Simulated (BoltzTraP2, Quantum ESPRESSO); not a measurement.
# Carriers in GaN, part 3 of 4

How do electrons and holes move in GaN? Find the band edges, their curvature and the transport coefficients against doping.

Quantum ESPRESSO 7.5; DFT PBEsol, scalar-relativistic, plane waves, PseudoDojo norm-conserving pseudopotentials.

So far, gap on the ground-state mesh (eV): step 2 (a first look on a coarse mesh) 1.70.

### Step 4. Bands over the whole zone

A mesh of 24×24×24 points at fixed density shows where the extrema lie and feeds the interpolation.

nscf.in

```
&CONTROL
  verbosity = 'high'
  calculation = 'nscf'
  prefix      = 'x'
  outdir      = './tmp'
  pseudo_dir  = './pseudo'
/
&SYSTEM
  nbnd = 17
  ibrav       = 0
  nat         = 2
  ntyp        = 2
  ecutwfc     = 84.0
  occupations = 'fixed'
/
&ELECTRONS
  diago_full_acc = .true.
  diago_thr_init = 1.0d-9
  conv_thr         = 1.0d-12
  mixing_beta      = 0.7
  electron_maxstep = 100
/
ATOMIC_SPECIES
 Ga     69.7230  Ga.upf
 N      14.0070  N.upf
CELL_PARAMETERS angstrom
     0.000000000    2.253501000    2.253501000
     2.253501000    0.000000000    2.253501000
     2.253501000    2.253501000    0.000000000
ATOMIC_POSITIONS crystal
 Ga     0.000000000   0.000000000   0.000000000
 N      0.250000000   0.250000000   0.250000000
K_POINTS automatic
 24 24 24 0 0 0
```

Run with:

```
OMP_NUM_THREADS=1 mpirun -n 8 pw.x -nk 8 -in nscf.in > nscf.out
```

What it wrote:

```text
[banner, memory and clock lines left out]
Program PWSCF v.7.5

     Atomic positions and unit cell read from directory:
     ./tmp/x.save/

     Message from routine setup:
     using ibrav=0 with symmetry is DISCOURAGED, use correct ibrav instead

     G-vector sticks info

     bravais-lattice index     =            0
     lattice parameter (alat)  =       6.0224  a.u.
     unit-cell volume          =     154.4542 (a.u.)^3
     number of atoms/cell      =            2
     number of atomic types    =            2
     number of electrons       =        18.00
     number of Kohn-Sham states=           17
     kinetic-energy cutoff     =      84.0000  Ry
     charge density cutoff     =     336.0000  Ry
     Exchange-correlation= PBESOL
                           (   1   4  10   8   0   0   0)

     celldm(1)=   6.022428  celldm(2)=   0.000000  celldm(3)=   0.000000
     celldm(4)=   0.000000  celldm(5)=   0.000000  celldm(6)=   0.000000

     crystal axes: (cart. coord. in units of alat)
               a(1) = (   0.000000   0.707107   0.707107 )
               a(2) = (   0.707107   0.000000   0.707107 )
               a(3) = (   0.707107   0.707107   0.000000 )

     reciprocal axes: (cart. coord. in units 2 pi/alat)
               b(1) = ( -0.707107  0.707107  0.707107 )
               b(2) = (  0.707107 -0.707107  0.707107 )
               b(3) = (  0.707107  0.707107 -0.707107 )

     PseudoPot. # 1 for Ga read from file:
     ./pseudo/Ga.upf
     Pseudo is Norm-conserving + core correction, Zval = 13.0
     Using radial grid of 1902 points,  6 beta functions with:
                l(1) =   0
                l(2) =   0
                l(3) =   1
                l(4) =   1
                l(5) =   2
                l(6) =   2

     PseudoPot. # 2 for N  read from file:
     ./pseudo/N.upf
     Pseudo is Norm-conserving + core correction, Zval =  5.0
     Using radial grid of 1058 points,  4 beta functions with:
                l(1) =   0
                l(2) =   0
                l(3) =   1
                l(4) =   1

     atomic species   valence    mass     pseudopotential
     Ga               13.00    69.72300     Ga( 1.00)
     N                 5.00    14.00700     N ( 1.00)

     24 Sym. Ops. (no inversion) found

   Cartesian axes

     site n.     atom                  positions (alat units)
         1        Ga     tau(   1) = (   0.0000000   0.0000000   0.0000000  )
         2        N      tau(   2) = (   0.3535534   0.3535534   0.3535534  )

   Crystallographic axes

     site n.     atom                  positions (cryst. coord.)
         1        Ga     tau(   1) = (  0.0000000  0.0000000  0.0000000  )
         2        N      tau(   2) = (  0.2500000  0.2500000  0.2500000  )

     number of k points=   413
                       cart. coord. in units 2pi/alat
        k(    1) = (   0.0000000   0.0000000   0.0000000), wk =   0.0001447
        k(    2) = (   0.0294628   0.0294628  -0.0294628), wk =   0.0011574
        k(    3) = (   0.0589256   0.0589256  -0.0589256), wk =   0.0011574
        k(    4) = (   0.0883883   0.0883883  -0.0883883), wk =   0.0011574
        k(    5) = (   0.1178511   0.1178511  -0.1178511), wk =   0.0011574
        k(    6) = (   0.1473139   0.1473139  -0.1473139), wk =   0.0011574
        [...]

                       cryst. coord.
        k(    1) = (   0.0000000   0.0000000   0.0000000), wk =   0.0001447
        k(    2) = (   0.0000000   0.0000000   0.0416667), wk =   0.0011574
        k(    3) = (   0.0000000   0.0000000   0.0833333), wk =   0.0011574
        k(    4) = (   0.0000000   0.0000000   0.1250000), wk =   0.0011574
        k(    5) = (   0.0000000   0.0000000   0.1666667), wk =   0.0011574
        k(    6) = (  -0.0000000  -0.0000000   0.2083333), wk =   0.0011574
        [...]

     Dense  grid:    16145 G-vectors     FFT dimensions: (  36,  36,  36)

     Dynamical RAM for                 wfc:       0.52 MB

     Dynamical RAM for     wfc (w. buffer):       0.52 MB

     Dynamical RAM for           str. fact:       0.49 MB

     Dynamical RAM for           local pot:       0.00 MB

     Dynamical RAM for          nlocal pot:       0.80 MB

     Dynamical RAM for                qrad:       2.94 MB

     Dynamical RAM for          rho,v,vnew:       1.81 MB

     Dynamical RAM for           G-vectors:       1.05 MB

     Dynamical RAM for          h,s,v(r/c):       0.05 MB

     Dynamical RAM for          <psi|beta>:       0.01 MB

     Dynamical RAM for                 psi:       1.04 MB

     Dynamical RAM for                hpsi:       1.04 MB

     Dynamical RAM for      wfcinit/wfcrot:       1.05 MB

     The potential is recalculated from file :
     ./tmp/x.save/charge-density

     Starting wfcs are   13 randomized atomic wfcs +    4 random wfcs

     Band Structure Calculation
     Davidson diagonalization with overlap

     Computing kpt #:     1  of    52 on this pool

     Computing kpt #:     2  of    52 on this pool

     Computing kpt #:     3  of    52 on this pool

     Computing kpt #:     4  of    52 on this pool

     Computing kpt #:     5  of    52 on this pool

     Computing kpt #:     6  of    52 on this pool

     Computing kpt #:     7  of    52 on this pool

     Computing kpt #:     8  of    52 on this pool

     Computing kpt #:     9  of    52 on this pool

     Computing kpt #:    10  of    52 on this pool

     Computing kpt #:    11  of    52 on this pool

     Computing kpt #:    12  of    52 on this pool

     Computing kpt #:    13  of    52 on this pool

     Computing kpt #:    14  of    52 on this pool

     Computing kpt #:    15  of    52 on this pool

     Computing kpt #:    16  of    52 on this pool

[...]
Computing kpt #:    45  of    52 on this pool

     Computing kpt #:    46  of    52 on this pool

     Computing kpt #:    47  of    52 on this pool

     Computing kpt #:    48  of    52 on this pool

     Computing kpt #:    49  of    52 on this pool

     Computing kpt #:    50  of    52 on this pool

     Computing kpt #:    51  of    52 on this pool

     Computing kpt #:    52  of    52 on this pool

     ethr =  1.00E-09,  avg # of iterations = 27.4

     End of band structure calculation

          k = 0.0000 0.0000 0.0000 (  1989 PWs)   bands (ev):

    -5.4497  -3.0922  -3.0922  -3.0922  -2.7794  -2.7794  10.4555  10.4555
    10.4555  12.1606  20.7018  20.7018  20.7018  27.8440  29.1281  29.1281
    29.1281

          k = 0.0295 0.0295-0.0295 (  2019 PWs)   bands (ev):

    -5.4299  -3.0897  -3.0897  -3.0858  -2.7797  -2.7797  10.1960  10.4361
    10.4361  12.3772  20.5980  20.7333  20.7333  27.9576  28.6868  28.6868
    29.0176

          k = 0.0589 0.0589-0.0589 (  2016 PWs)   bands (ev):

    -5.3722  -3.0827  -3.0827  -3.0652  -2.7804  -2.7804   9.6201  10.3797
    10.3797  12.8240  20.3286  20.8201  20.8201  27.9509  28.0617  28.0617
    29.1287

          k = 0.0884 0.0884-0.0884 (  2016 PWs)   bands (ev):

    -5.2816  -3.0718  -3.0718  -3.0258  -2.7810  -2.7810   8.9193  10.2922
    10.2922  13.3091  19.9824  20.9397  20.9397  27.5422  27.5469  27.5469
    29.8383

     [... levels at further points cut ...]
          k =-0.7071 0.3536 0.0000 (  1984 PWs)   bands (ev):

    -4.4141  -2.9495  -2.9204  -2.7690  -2.7679  -0.7222   4.7232   6.7155
     6.7730  16.5878  18.8211  20.6608  21.4118  25.6305  29.6068  33.9225
    34.5223

     highest occupied, lowest unoccupied level (ev):    10.4555   12.1606

     XML data file, pseudopotentials, collected wavefunctions
```

The job ended after 24 s (8 MPI ranks of AMD EPYC 7R43, shared host; peak memory 0.08 GiB).

This step gave:

- gap on the band mesh: 1.705 eV

### Step 5. Effective masses

The curvature is taken from levels at small steps around each extremum, in 13 directions and at two step lengths.

bands.in, as its differences from nscf.in of step 4:

```diff
@@ -2,3 +2,3 @@
   verbosity = 'high'
-  calculation = 'nscf'
+  calculation = 'bands'
   prefix      = 'x'
@@ -32,3 +32,12 @@
  N      0.250000000   0.250000000   0.250000000
-K_POINTS automatic
- 24 24 24 0 0 0
+K_POINTS crystal
+ 106
+   0.000000000  0.000000000  0.000000000 1
+   0.000000000  0.002869247  0.002869247 1
+   0.002869247  0.000000000  0.002869247 1
+   0.002869247  0.002869247  0.000000000 1
+   0.002028864  0.002028864  0.004057727 1
+  -0.002028864  0.002028864  0.000000000 1
+   0.002028864  0.004057727  0.002028864 1
+  -0.002028864  0.000000000  0.002028864 1
+      [... 98 more points cut here ...]
```

Run with:

```
OMP_NUM_THREADS=1 mpirun -n 8 pw.x -nk 8 -in bands.in > bands.out
```

What it wrote:

```text
[banner, memory and clock lines left out]
Program PWSCF v.7.5

     Atomic positions and unit cell read from directory:
     ./tmp/x.save/

     Message from routine setup:
     using ibrav=0 with symmetry is DISCOURAGED, use correct ibrav instead

     G-vector sticks info

     bravais-lattice index     =            0
     lattice parameter (alat)  =       6.0224  a.u.
     unit-cell volume          =     154.4542 (a.u.)^3
     number of atoms/cell      =            2
     number of atomic types    =            2
     number of electrons       =        18.00
     number of Kohn-Sham states=           17
     kinetic-energy cutoff     =      84.0000  Ry
     charge density cutoff     =     336.0000  Ry
     Exchange-correlation= PBESOL
                           (   1   4  10   8   0   0   0)

     celldm(1)=   6.022428  celldm(2)=   0.000000  celldm(3)=   0.000000
     celldm(4)=   0.000000  celldm(5)=   0.000000  celldm(6)=   0.000000

     crystal axes: (cart. coord. in units of alat)
               a(1) = (   0.000000   0.707107   0.707107 )
               a(2) = (   0.707107   0.000000   0.707107 )
               a(3) = (   0.707107   0.707107   0.000000 )

     reciprocal axes: (cart. coord. in units 2 pi/alat)
               b(1) = ( -0.707107  0.707107  0.707107 )
               b(2) = (  0.707107 -0.707107  0.707107 )
               b(3) = (  0.707107  0.707107 -0.707107 )

     PseudoPot. # 1 for Ga read from file:
     ./pseudo/Ga.upf
     Pseudo is Norm-conserving + core correction, Zval = 13.0
     Using radial grid of 1902 points,  6 beta functions with:
                l(1) =   0
                l(2) =   0
                l(3) =   1
                l(4) =   1
                l(5) =   2
                l(6) =   2

     PseudoPot. # 2 for N  read from file:
     ./pseudo/N.upf
     Pseudo is Norm-conserving + core correction, Zval =  5.0
     Using radial grid of 1058 points,  4 beta functions with:
                l(1) =   0
                l(2) =   0
                l(3) =   1
                l(4) =   1

     atomic species   valence    mass     pseudopotential
     Ga               13.00    69.72300     Ga( 1.00)
     N                 5.00    14.00700     N ( 1.00)

     24 Sym. Ops. (no inversion) found

   Cartesian axes

     site n.     atom                  positions (alat units)
         1        Ga     tau(   1) = (   0.0000000   0.0000000   0.0000000  )
         2        N      tau(   2) = (   0.3535534   0.3535534   0.3535534  )

   Crystallographic axes

     site n.     atom                  positions (cryst. coord.)
         1        Ga     tau(   1) = (  0.0000000  0.0000000  0.0000000  )
         2        N      tau(   2) = (  0.2500000  0.2500000  0.2500000  )

     number of k points=   106
                       cart. coord. in units 2pi/alat
        k(    1) = (   0.0000000   0.0000000   0.0000000), wk =   0.0188679
        k(    2) = (   0.0040577  -0.0000000   0.0000000), wk =   0.0188679
        k(    3) = (  -0.0000000   0.0040577   0.0000000), wk =   0.0188679
        k(    4) = (  -0.0000000  -0.0000000   0.0040577), wk =   0.0188679
        k(    5) = (   0.0028692   0.0028692   0.0000000), wk =   0.0188679
        k(    6) = (   0.0028692  -0.0028692   0.0000000), wk =   0.0188679
        [...]

                       cryst. coord.
        k(    1) = (   0.0000000   0.0000000   0.0000000), wk =   0.0188679
        k(    2) = (   0.0000000   0.0028692   0.0028692), wk =   0.0188679
        k(    3) = (   0.0028692   0.0000000   0.0028692), wk =   0.0188679
        k(    4) = (   0.0028692   0.0028692  -0.0000000), wk =   0.0188679
        k(    5) = (   0.0020289   0.0020289   0.0040577), wk =   0.0188679
        k(    6) = (  -0.0020289   0.0020289  -0.0000000), wk =   0.0188679
        [...]

     Dense  grid:    16145 G-vectors     FFT dimensions: (  36,  36,  36)

     Dynamical RAM for                 wfc:       0.52 MB

     Dynamical RAM for     wfc (w. buffer):       0.52 MB

     Dynamical RAM for           str. fact:       0.49 MB

     Dynamical RAM for           local pot:       0.00 MB

     Dynamical RAM for          nlocal pot:       0.80 MB

     Dynamical RAM for                qrad:       2.94 MB

     Dynamical RAM for          rho,v,vnew:       1.81 MB

     Dynamical RAM for           G-vectors:       1.05 MB

     Dynamical RAM for          h,s,v(r/c):       0.05 MB

     Dynamical RAM for          <psi|beta>:       0.01 MB

     Dynamical RAM for                 psi:       1.04 MB

     Dynamical RAM for                hpsi:       1.04 MB

     Dynamical RAM for      wfcinit/wfcrot:       1.05 MB

     The potential is recalculated from file :
     ./tmp/x.save/charge-density

     Starting wfcs are   13 randomized atomic wfcs +    4 random wfcs

     Band Structure Calculation
     Davidson diagonalization with overlap

     Computing kpt #:     1  of    14 on this pool

     Computing kpt #:     2  of    14 on this pool

     Computing kpt #:     3  of    14 on this pool

     Computing kpt #:     4  of    14 on this pool

     Computing kpt #:     5  of    14 on this pool

     Computing kpt #:     6  of    14 on this pool

     Computing kpt #:     7  of    14 on this pool

     Computing kpt #:     8  of    14 on this pool

     Computing kpt #:     9  of    14 on this pool

     Computing kpt #:    10  of    14 on this pool

     Computing kpt #:    11  of    14 on this pool

     Computing kpt #:    12  of    14 on this pool

     Computing kpt #:    13  of    14 on this pool

     Computing kpt #:    14  of    14 on this pool

     ethr =  1.00E-09,  avg # of iterations = 33.1

     End of band structure calculation

          k = 0.0000 0.0000 0.0000 (  1989 PWs)   bands (ev):

    -5.4497  -3.0922  -3.0922  -3.0922  -2.7794  -2.7794  10.4555  10.4555
    10.4555  12.1606  20.7018  20.7018  20.7018  27.8440  29.1281  29.1281
    29.1281

          k = 0.0041-0.0000 0.0000 (  1989 PWs)   bands (ev):

    -5.4495  -3.0922  -3.0922  -3.0922  -2.7794  -2.7794  10.4540  10.4553
    10.4553  12.1622  20.7010  20.7021  20.7021  27.8449  29.1175  29.1287
    29.1287

          k =-0.0000 0.0041 0.0000 (  1989 PWs)   bands (ev):

    -5.4495  -3.0922  -3.0922  -3.0922  -2.7794  -2.7794  10.4540  10.4553
    10.4553  12.1622  20.7010  20.7021  20.7021  27.8449  29.1175  29.1287
    29.1287

          k =-0.0000-0.0000 0.0041 (  1989 PWs)   bands (ev):

    -5.4495  -3.0922  -3.0922  -3.0922  -2.7794  -2.7794  10.4540  10.4553
    10.4553  12.1622  20.7010  20.7021  20.7021  27.8449  29.1175  29.1287
    29.1287

     [... levels at further points cut ...]
          k = 0.0088-0.0088-0.0088 (  1989 PWs)   bands (ev):

    -5.4479  -3.0920  -3.0920  -3.0916  -2.7795  -2.7795  10.4298  10.4538
    10.4538  12.1826  20.6922  20.7047  20.7047  27.8562  29.0712  29.0712
    29.1152

     XML data file, pseudopotentials, collected wavefunctions
```

Run time: 6.7 s. Hardware: 8 MPI ranks; peak memory 0.08 GiB.

Numbers from this step:

* gap: 1.705 eV
* least direct gap at the extrema: 1.705 eV

Principal masses from central differences at 0.008 and 0.03 1/Å; none where several bands meet, where no mass tensor could be fitted or where the gap at the point is too small for a parabola; 0.04 and 0.08 1/Å away from Γ, where the plane-wave count jumps with k. Band extrema:

| band | point | k1 | k2 | k3 | valleys in the zone | degeneracy | E - E_VBM (eV) | direct gap there (eV) | m1 (m_e) | m2 (m_e) | m3 (m_e) | DOS mass of one valley (m_e) | conductivity mass (m_e) | non-parabolicity (1/eV) |
| --- | --- | --- | --- | --- | --- | --- | --- | --- | --- | --- | --- | --- | --- | --- |
| conduction | Γ | 0 | 0 | 0 | 1 | 1 | 1.705 | 1.705 | 0.154 | 0.154 | 0.154 | 0.154 | 0.154 | - |
| valence | Γ | 0 | 0 | 0 | 1 | 3 | 0 | 1.705 | - | - | - | - | - | - |

Cartesian directions of the cell. Directional masses, by row:

| band | point | branch from the edge | offset from the edge (eV) | m along 100 (m_e) | m along 010 (m_e) | m along 001 (m_e) | m along 110 (m_e) | m along 101 (m_e) | m along 011 (m_e) | m along 111 (m_e) |
| --- | --- | --- | --- | --- | --- | --- | --- | --- | --- | --- |
| conduction | Γ | 1 | 0 | 0.154 | 0.154 | 0.154 | 0.154 | 0.154 | 0.154 | 0.154 |
| valence | Γ | 1 | 0 | 0.871 | 0.871 | 0.871 | 5.26 | 5.26 | 5.26 | 1.96 |
| valence | Γ | 2 | 0 | 0.871 | 0.871 | 0.871 | 0.87 | 0.87 | 0.87 | 1.96 |
| valence | Γ | 3 | 0 | 0.158 | 0.158 | 0.158 | 0.137 | 0.137 | 0.137 | 0.132 |

The band alignment (eV, zero at the valence-band maximum):

|  | energy (eV) |
| --- | --- |
| conduction Γ | 1.71 |
| valence Γ | 0.00 |
| valence Γ | 0.00 |
| valence Γ | 0.00 |

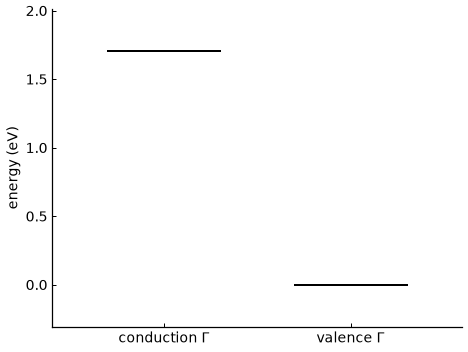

Band alignment.

The refined gap is 1.705 eV, within a few meV of the value on the ground-state mesh. The valence top is threefold here, which spin–orbit coupling would split.

(Part 3 of 4 ends here.)

[Launcher and loader lines and one remark on files are left out of these logs.]

[Logs are printed without paths, hosts, clocks, repeated set-up lines and the standing remarks that a program may print on its own settings, such as how far it seeks lower states.]

[Hosts, paths, dates, database ids (printed as entryN), source tags and the programs' standing remarks are cut or masked in the printed files.]
